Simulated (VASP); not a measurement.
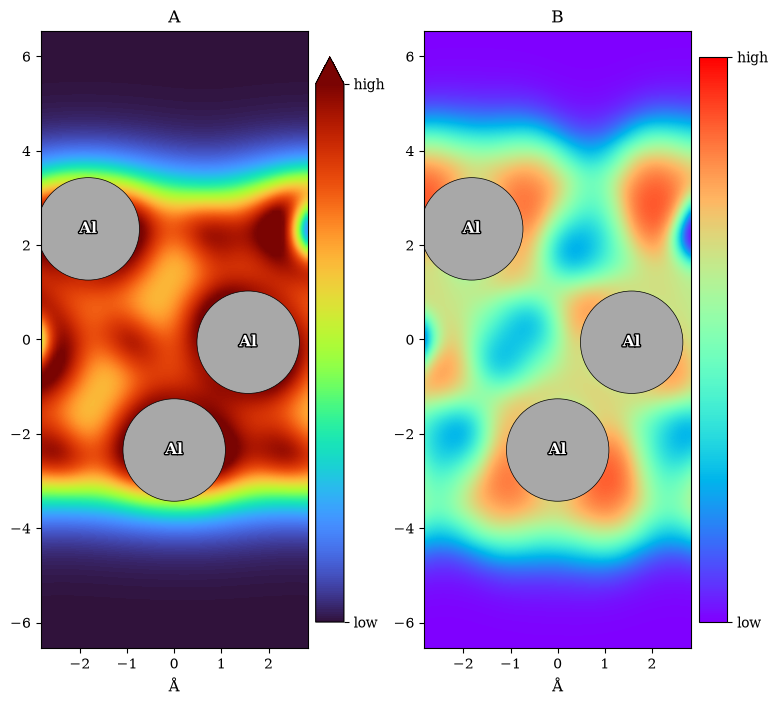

TiAl (slab): 2 fields on the (100) plane of the calculation cell, a cut from vacuum to vacuum, with unlabelled colour scales. Grey discs cover the atomic cores.

Not relaxed (largest force 0.3 eV/Å).

Method: Kohn-Sham DFT of a periodic cell, PBE, VASP PAW PBE potentials, recommended (VASP).

Question: Which field does each panel show? The fields are: electron localisation function and valence pseudo-density.

Answer: Panel A: valence pseudo-density. Panel B: electron localisation function. From the grid: Al–Al (2.77 Å): the density is about 0.23 e/Å³ at the midpoint; the ELF peaks at about 0.70 between the atoms.

Run time: the PBE single point behind this (12 atoms in its input) took 29 min (wall time) on one MPI rank of Intel Xeon Platinum 8488C (Sapphire Rapids). The host was shared with other jobs, which can slow a run.
